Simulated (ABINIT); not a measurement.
## Tellurium (P3_121, 3 atoms a cell): G0W0 in ABINIT against the k mesh

Wanted: the cheapest k mesh that holds the gap of Tellurium (P3_121, 3 atoms a cell).

Main program and level: ABINIT 10.8.3; PBE and many-body steps on it, plane waves.

The database entry behind the starting cell differs from later determinations by our own check (inner coordinate of an old entry), so it need not match the best structure at ambient conditions.

### 1. Starting point

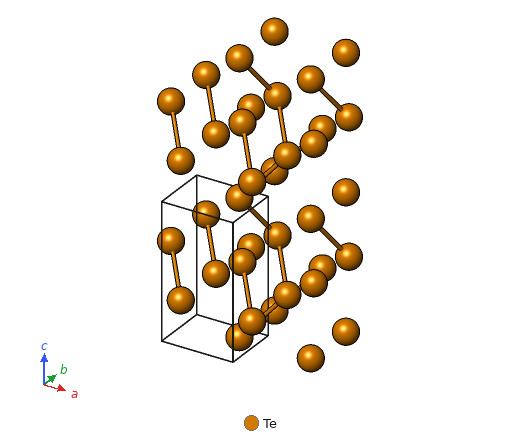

The starting structure, seen slightly off an axis (tellurium orange). 2×2×2 cells are drawn. Bonds to atoms that aren't drawn are left out. Some periodic images of atoms are drawn too.

The cell and positions come from the Crystallography Open Database and are kept as given unless a step says otherwise. Spin-orbit coupling is left out unless a step names it.

### 2. Empty states on the mesh, 3×3×2 mesh, 359 bands

This step: ABINIT 10.8.3; DFT, PBE, plane waves, norm-conserving pseudopotentials.

The sums over transitions need many empty states on a uniform mesh; this step solves for them.

run.abi

```
acell 3*1.0 Angstrom
rprim 
  4.454000000025 -0.000000000006 0.000000000000
  -2.227000000008 3.857277148481 0.000000000000
  0.000000000000 0.000000000000 5.924000000000
ntypat 1
znucl 52
natom 3
typat 1 1 1
xred 
  0.269000000000 0.000000000000 0.333333333333
  0.000000000000 0.269000000000 0.666666666667
  0.731000000000 0.731000000000 -0.000000000000
pp_dirpath "pseudos"
pseudos "Te.upf"
ecut 34
ngkpt 3 3 2
nshiftk 1
shiftk 0 0 0
kptopt 1
chksymbreak 0
iscf -2
irdden 1
istwfk *1
nband 359
nbdbuf 32
tolwfr 1e-09
nstep 60
prtvol 0
indata_prefix "in"
outdata_prefix "out"
tmpdata_prefix "tmp"
```

Launch:

```bash
$ OMP_NUM_THREADS=1 mpirun -n 4 abinit run.abi > log
```

Numbers of over 12 decimals in the logs are rounded to 6 here.

Output:

```text
.Version 10.8.3 of ABINIT. v10.8.2 released Aug 2026.

 Symmetries : space group P3_1 2 1 (#152); Bravais hP (primitive hexag.)
[... echo of the input left out ...]
== DATASET  1 ==================================================================
-   mpi_nproc: 4, omp_nthreads: 1 (-1 if OMP is not activated)

--- !DatasetInfo
iteration_state: {dtset: 1, }
dimensions: {natom: 3, nkpt: 6, mband: 359, nsppol: 1, nspinor: 1, nspden: 1, mpw: 6557, }
cutoff_energies: {ecut:  34.0, pawecutdg:  -1.0, }
[...]
4.38957    4.40036    4.43849    4.43849    4.45032    4.49436    4.50441    4.50441
   4.52743    4.53092    4.53094    4.53289    4.56879    4.57088    4.57096    4.58020
   4.58062    4.60121    4.60848    4.61560    4.61751    4.62082    4.62573
 prteigrs : prtvol=0 or 1, do not print more k-points.

== END DATASET(S) ==============================================================
================================================================================

 -outvars: echo values of variables after computation  --------
            nband         359
             nkpt           6
          spgroup         152
 [... the other variables as echoed above ...]

 Calculation completed.
```

Wall time 4.4 min (4 MPI ranks of Arm Neoverse V1, shared host); peak memory 0.53 GiB.

Numbers from this step:

```
gap                                                           : 0.1739 eV
k of the valence top                                          : 0.3333, 0.3333, 0.5
k of the conduction bottom                                    : 0.3333, 0.3333, 0.5
least direct gap                                              : 0.1739 eV
k points computed                                             : 6
lowest point of the top converged band, above the valence top : 110.1637 eV
```

On this mesh the gap is 0.174 eV.

The density comes from a self-consistent run that is not shown.

### 3. Empty states on the mesh, 3×3×1 mesh, 110 bands

Changes to run.abi since step 2:

```diff
@@ -16,3 +16,3 @@
 ecut 34
-ngkpt 3 3 2
+ngkpt 3 3 1
 nshiftk 1
@@ -24,4 +24,4 @@
 istwfk *1
-nband 359
-nbdbuf 32
+nband 110
+nbdbuf 10
 tolwfr 1e-09
```

Launch:

```bash
$ OMP_NUM_THREADS=1 mpirun -n 3 abinit run.abi > log
```

Output:

```text
.Version 10.8.3 of ABINIT. v10.8.2 released Aug 2026.

 Symmetries : space group P3_1 2 1 (#152); Bravais hP (primitive hexag.)
[... echo of the input left out ...]
== DATASET  1 ==================================================================
-   mpi_nproc: 3, omp_nthreads: 1 (-1 if OMP is not activated)

--- !DatasetInfo
iteration_state: {dtset: 1, }
dimensions: {natom: 3, nkpt: 3, mband: 110, nsppol: 1, nspinor: 1, nspden: 1, mpw: 6557, }
cutoff_energies: {ecut:  34.0, pawecutdg:  -1.0, }
[...]
1.50019    1.50019    1.50302    1.51150    1.51150    1.52951    1.53734    1.56785
   1.56785    1.59998    1.59998    1.61951    1.62888    1.62888    1.63408    1.66540
   1.67433    1.67433    1.72201    1.72288    1.73424    1.73736
 prteigrs : prtvol=0 or 1, do not print more k-points.

== END DATASET(S) ==============================================================
================================================================================

 -outvars: echo values of variables after computation  --------
            nband         110
             nkpt           3
          spgroup         152
 [... the other variables as echoed above ...]

 Calculation completed.
```

Wall time 20 s (3 MPI ranks); peak memory 0.27 GiB; 61 s of CPU time.

This step gave:

```yaml
gap: 1.636 eV
k_of_the_valence_top: 0.3333, 0, 0
k_of_the_conduction_bottom: 0.3333, 0, 0
least_direct_gap: 1.636 eV
k_points_computed: 3
lowest_point_of_the_top_converged_band_above_the_valence_top: 40.19 eV
```

On this mesh the gap is 1.636 eV.

### 4. Empty states on the mesh, 3×3×4 mesh, 110 bands

Changes to run.abi since step 3:

```diff
@@ -16,3 +16,3 @@
 ecut 34
-ngkpt 3 3 1
+ngkpt 3 3 4
 nshiftk 1
```

Launch:

```bash
$ OMP_NUM_THREADS=1 mpirun -n 4 abinit run.abi > log
```

Output:

```text
.Version 10.8.3 of ABINIT. v10.8.2 released Aug 2026.

 Symmetries : space group P3_1 2 1 (#152); Bravais hP (primitive hexag.)
[... echo of the input left out ...]
== DATASET  1 ==================================================================
-   mpi_nproc: 4, omp_nthreads: 1 (-1 if OMP is not activated)

--- !DatasetInfo
iteration_state: {dtset: 1, }
dimensions: {natom: 3, nkpt: 10, mband: 110, nsppol: 1, nspinor: 1, nspden: 1, mpw: 6557, }
cutoff_energies: {ecut:  34.0, pawecutdg:  -1.0, }
[...]
1.50019    1.50019    1.50302    1.51150    1.51150    1.52951    1.53734    1.56785
   1.56785    1.59998    1.59998    1.61951    1.62888    1.62888    1.63408    1.66540
   1.67433    1.67433    1.72201    1.72288    1.73424    1.73736
 prteigrs : prtvol=0 or 1, do not print more k-points.

== END DATASET(S) ==============================================================
================================================================================

 -outvars: echo values of variables after computation  --------
            nband         110
             nkpt          10
          spgroup         152
 [... the other variables as echoed above ...]

 Calculation completed.
```

It took 55 s on 4 MPI ranks; peak memory 0.42 GiB.

This step gave:

| Property | Result |
| --- | --- |
| gap | 0.1739 eV |
| k of the valence top | 0.3333, 0.3333, 0.5 |
| k of the conduction bottom | 0.3333, 0.3333, 0.5 |
| least direct gap | 0.1739 eV |
| k points computed | 10 |
| lowest point of the top converged band, above the valence top | 38.59 eV |

On this mesh the gap is 0.174 eV.

### 5. Empty states on the mesh, 6×6×4 mesh, 110 bands

Changes to run.abi since step 4:

```diff
@@ -16,3 +16,3 @@
 ecut 34
-ngkpt 3 3 4
+ngkpt 6 6 4
 nshiftk 1
```

Output:

```text
.Version 10.8.3 of ABINIT. v10.8.2 released Aug 2026.

 Symmetries : space group P3_1 2 1 (#152); Bravais hP (primitive hexag.)
[... echo of the input left out ...]
== DATASET  1 ==================================================================
-   mpi_nproc: 4, omp_nthreads: 1 (-1 if OMP is not activated)

--- !DatasetInfo
iteration_state: {dtset: 1, }
dimensions: {natom: 3, nkpt: 24, mband: 110, nsppol: 1, nspinor: 1, nspden: 1, mpw: 6557, }
cutoff_energies: {ecut:  34.0, pawecutdg:  -1.0, }
[...]
1.50019    1.50019    1.50302    1.51150    1.51150    1.52951    1.53734    1.56785
   1.56785    1.59998    1.59998    1.61951    1.62888    1.62888    1.63408    1.66540
   1.67433    1.67433    1.72201    1.72288    1.73424    1.73736
 prteigrs : prtvol=0 or 1, do not print more k-points.

== END DATASET(S) ==============================================================
================================================================================

 -outvars: echo values of variables after computation  --------
            nband         110
             nkpt          24
          spgroup         152
 [... the other variables as echoed above ...]

 Calculation completed.
```

Wall time 1.9 min (4 MPI ranks); peak memory 0.57 GiB; 7.5 min of CPU time.

Numbers from this step:

| Quantity | Value |
| --- | --- |
| gap | 0.1739 eV |
| k of the valence top | 0.3333, 0.3333, 0.5 |
| k of the conduction bottom | 0.3333, 0.3333, 0.5 |
| least direct gap | 0.1739 eV |
| k points computed | 24 |
| lowest point of the top converged band, above the valence top | 38.59 eV |

On this mesh the gap is 0.174 eV.

### 6. Screening, 3×3×1 mesh, 100 bands, screening to 130.6 eV

The RPA dielectric matrix is built and inverted for each q.

This step: RPA screening on PBE, plane waves, norm-conserving pseudopotentials.

Changes to run.abi since step 5:

```diff
@@ -16,3 +16,3 @@
 ecut 34
-ngkpt 6 6 4
+ngkpt 3 3 1
 nshiftk 1
@@ -21,10 +21,11 @@
 chksymbreak 0
-iscf -2
-irdden 1
 istwfk *1
-nband 110
-nbdbuf 10
-tolwfr 1e-09
-nstep 60
-prtvol 0
+occopt 1
+irdwfk 1
+optdriver 3
+nband 100
+ecuteps 4.8
+inclvkb 2
+awtr 1
+symchi 1
 indata_prefix "in"
```

Output:

```text
.Version 10.8.3 of ABINIT. v10.8.2 released Aug 2026.

 Symmetries : space group P3_1 2 1 (#152); Bravais hP (primitive hexag.)
[... echo of the input left out ...]
== DATASET  1 ==================================================================
-   mpi_nproc: 4, omp_nthreads: 1 (-1 if OMP is not activated)

--- !DatasetInfo
iteration_state: {dtset: 1, }
dimensions: {natom: 3, nkpt: 3, mband: 100, nsppol: 1, nspinor: 1, nspden: 1, mpw: 6557, }
cutoff_energies: {ecut:  34.0, pawecutdg:  -1.0, }
electrons: {nelect:   4.80000000E+01, charge:   0.00000000E+00, occopt:   1.00000000E+00, tsmear:   1.00000000E-02, }

 SCREENING: Calculation of the susceptibility and dielectric matrices

 Based on a program developped by R.W. Godby, V. Olevano, G. Onida, and L. Reining.
 Incorporated in ABINIT by V. Olevano, G.-M. Rignanese, and M. Torrent.
.Using double precision arithmetic ; gwpc =  8

[... cell and pseudopotentials left out ...]
--------------------------------------------------------------------------------

 ==== K-mesh for the wavefunctions ====
 Number of points in the irreducible wedge :     3
[... list of points left out ...]
 Together with  6 symmetry operations and time-reversal symmetry
 yields     9 points in the full Brillouin Zone.

 ==== Q-mesh for the screening function ====
 Number of points in the irreducible wedge :     3
[... list of points left out ...]
 Together with  6 symmetry operations and time-reversal symmetry
 yields     9 points in the full Brillouin Zone.

 setmesh: FFT mesh size selected  =    27x   27x   45
          total number of points  =        32805

 vcoul_init : cutoff-mode = AUXILIARY_FUNCTION
 q-points for optical limit:   1
     1)      0.000010    0.000020    0.000030

- screening: taking advantage of time-reversal symmetry
- Maximum band index for partially occupied states nbvw = 24
- Remaining bands to be divided among processors   nbcw = 76
- Number of bands treated by each node ~19

 Number of electrons calculated from density =   48.0000; Expected =   48.0000
 average of density, n =  0.069887
 r_s =    1.5060
 omega_plasma =   25.5009 [eV]

 calculating chi0 at frequencies [eV] :
  1    0.000000E+00    0.000000E+00
  2    0.000000E+00    2.550086E+01

--------------------------------------------------------------------------------
  q-point number  1        q = ( 0.000000, 0.000000, 0.000000) [r.l.u.]
--------------------------------------------------------------------------------
[... chi0 elements left out ...]
 For q-point:  0.000010 0.000020 0.000030
  dielectric constant =  42.0261
  dielectric constant without local fields =  48.0664

  Average fulfillment of the sum rule on Im[epsilon] for q-point    1 :     54.53  [%]
[... wings left out ...]
  q-point number  2        q = ( 0.333333, 0.000000, 0.000000) [r.l.u.]
--------------------------------------------------------------------------------
[... chi0 elements left out ...]
  Average fulfillment of the sum rule on Im[epsilon] for q-point    2 :     62.37  [%]

 [... 1 further q-points ...]
```

Wall time 10 s (4 MPI ranks); peak memory 0.67 GiB; 41 s of CPU time.

Numbers from this step:

```yaml
eps_infinity_with_local_fields_on_this_mesh_along_the_program_s_q_direction: 42.03
the_same_without_local_fields: 48.07
plasma_frequency: 25.50 eV
plane_waves_in_the_screening_matrix: 329
```

Local fields lower ε∞ by 13 %. On a Γ-centred mesh this coarse the value itself is usually too large, while a short band sum pulls it down.

### 7. 3×3×1

This step: G0W0 on PBE, plane waves, norm-conserving pseudopotentials.

Changes to run.abi since step 6:

```diff
@@ -24,8 +24,17 @@
 irdwfk 1
-optdriver 3
+optdriver 4
 nband 100
+gwcalctyp 0
+ecutsigx 34
+symsigma 1
+nkptgw 2
+kptgw 
+  0.3333333333 0.0000000000 0.0000000000
+  0.0000000000 0.0000000000 0.0000000000
+bdgw 
+  23 26
+  22 26
 ecuteps 4.8
-inclvkb 2
-awtr 1
-symchi 1
+irdscr 1
+ppmodel 1
 indata_prefix "in"
```

Output:

```text
.Version 10.8.3 of ABINIT. v10.8.2 released Aug 2026.

 Symmetries : space group P3_1 2 1 (#152); Bravais hP (primitive hexag.)
[... echo of the input left out ...]
== DATASET  1 ==================================================================
-   mpi_nproc: 4, omp_nthreads: 1 (-1 if OMP is not activated)

--- !DatasetInfo
iteration_state: {dtset: 1, }
dimensions: {natom: 3, nkpt: 3, mband: 100, nsppol: 1, nspinor: 1, nspden: 1, mpw: 6557, }
cutoff_energies: {ecut:  34.0, pawecutdg:  -1.0, }
electrons: {nelect:   4.80000000E+01, charge:   0.00000000E+00, occopt:   1.00000000E+00, tsmear:   1.00000000E-02, }

 SIGMA: Calculation of the GW corrections

 Based on a program developped by R.W. Godby, V. Olevano, G. Onida, and L. Reining.
 Incorporated in ABINIT by V. Olevano, G.-M. Rignanese, and M. Torrent.
.Using double precision arithmetic ; gwpc =  8

[... cell and pseudopotentials left out ...]
--------------------------------------------------------------------------------

 ==== K-mesh for the wavefunctions ====
 Number of points in the irreducible wedge :     3
[... list of points left out ...]
 Together with  6 symmetry operations and time-reversal symmetry
 yields     9 points in the full Brillouin Zone.

 ==== Q-mesh for screening function ====
 Number of points in the irreducible wedge :     3
[... list of points left out ...]
 Together with  6 symmetry operations and time-reversal symmetry
 yields     9 points in the full Brillouin Zone.

 vcoul_init : cutoff-mode = AUXILIARY_FUNCTION
 q-points for optical limit:   1
     1)      0.000010    0.000020    0.000030
 setmesh: FFT mesh size selected  =    40x   40x   60
          total number of points  =        96000

 Number of electrons calculated from density =   48.0000; Expected =   48.0000
 average of density, n =  0.069887
 r_s =    1.5060
 omega_plasma =   25.5009 [eV]

 === KS Band Gaps ===
  >>>> For spin  1
   Minimum direct gap =   1.6364 [eV], located at k-point      :   0.3333  0.0000  0.0000
   Fundamental gap    =   1.6364 [eV], Top of valence bands at :   0.3333  0.0000  0.0000
                                       Bottom of conduction at :   0.3333  0.0000  0.0000
 SIGMA fundamental parameters:
 PLASMON POLE MODEL  1
 number of plane-waves for SigmaX                 6557
 number of plane-waves for SigmaC and W            329
 number of plane-waves for wavefunctions          6557
 number of bands                                   100
 number of independent spin polarizations            1
 number of spinorial components                      1
 number of k-points in IBZ                           3
 number of q-points in IBZ                           3
 number of symmetry operations                       6
 number of k-points in BZ                            9
 number of q-points in BZ                            9
 number of frequencies for dSigma/dE                 9
 frequency step for dSigma/dE [eV]                0.25
 number of omega for Sigma on real axis              0
 max omega for Sigma on real axis  [eV]           0.00
 zcut for avoiding poles [eV]                     0.10

 EPSILON^-1 parameters (SCR file):
 dimension of the eps^-1 matrix on file            329
 dimension of the eps^-1 matrix used               329
 number of plane-waves for wavefunctions          6557
 number of bands                                   100
 number of q-points in IBZ                           3
 number of frequencies                               2
 number of real frequencies                          1
 number of imag frequencies                          1

 matrix elements of self-energy operator (all in [eV])

 Perturbative Calculation

--- !SelfEnergy_ee
iteration_state: {dtset: 1, }
kpoint     : [   0.333,    0.000,    0.000, ]
spin       : 1
KS_gap     :    1.636
QP_gap     :    2.015
Delta_QP_KS:    0.378
data: !SigmaeeData |
     Band     E0 <VxcDFT>   SigX SigC(E0)      Z dSigC/dE  Sig(E)    E-E0       E
       23   3.731 -11.895 -14.159   1.704   0.781  -0.281 -12.332  -0.437   3.294
       24   3.880 -11.983 -14.451   1.857   0.780  -0.282 -12.460  -0.477   3.403
       25   5.516 -11.686  -9.012  -2.800   0.786  -0.272 -11.785  -0.098   5.418
       26   5.678 -11.648  -8.837  -2.922   0.786  -0.273 -11.735  -0.087   5.591

--- !SelfEnergy_ee
iteration_state: {dtset: 1, }
kpoint     : [   0.000,    0.000,    0.000, ]
spin       : 1
KS_gap     :    1.861
QP_gap     :    2.190
Delta_QP_KS:    0.330
data: !SigmaeeData |
     Band     E0 <VxcDFT>   SigX SigC(E0)      Z dSigC/dE  Sig(E)    E-E0       E
       22   3.007 -11.470 -14.053   2.002   0.776  -0.289 -11.920  -0.451   2.557
       23   3.007 -11.470 -14.053   2.002   0.776  -0.289 -11.920  -0.451   2.557
       24   3.836 -11.686 -14.265   1.943   0.779  -0.284 -12.182  -0.496   3.340
       25   5.696 -12.141  -9.732  -2.621   0.781  -0.280 -12.307  -0.166   5.530
       26   5.696 -12.141  -9.732  -2.621   0.781  -0.280 -12.307  -0.166   5.530

== END DATASET(S) ==============================================================
================================================================================

 -outvars: echo values of variables after computation  --------
           etotal      0.0000000000E+00
            nband         100
             nkpt           3
          spgroup         152
 [... the other variables as echoed above ...]

 Calculation completed.
```

The job ended after 7.5 s (4 MPI ranks; peak memory 0.61 GiB; 30 s of CPU time).

This step gave:

```yaml
g0w0_gap_on_the_points_computed: 2.015 eV
starting_gap_on_the_mesh: 1.636 eV
k_of_the_valence_top: 0.3333, 0, 0
k_of_the_conduction_bottom: 0.3333, 0, 0
z_at_the_valence_top: 0.78
z_at_the_conduction_bottom: 0.786
least_direct_g0w0_gap_on_the_computed_points: 2.015 eV
```

(Part 1 of 2 ends here.)

[Paths, hosts, dates, memory and timing lines, banners, echoed tables and standing remarks are left out of the program output.]

[Logs are printed without paths, hosts, clocks, repeated set-up lines and the standing remarks that a program may print on its own settings, such as how far it seeks lower states.]

[Runs of the session that timed out or met a known fault of the program may be left out.]

[Hosts, paths, dates, database ids (printed as entryN), source tags and the programs' standing remarks are cut or masked in the printed files.]

[G0W0 gaps are taken among the corrected bands and points alone; a level outside them can change the order at an edge.]

[Where the unnamed code stands beside ABINIT at settings called matched, ABINIT's density can come from a denser mesh and the files from another edition; pairs whose starting gaps differed by over 0.03 eV were left out, so agreement reads better than it is.]
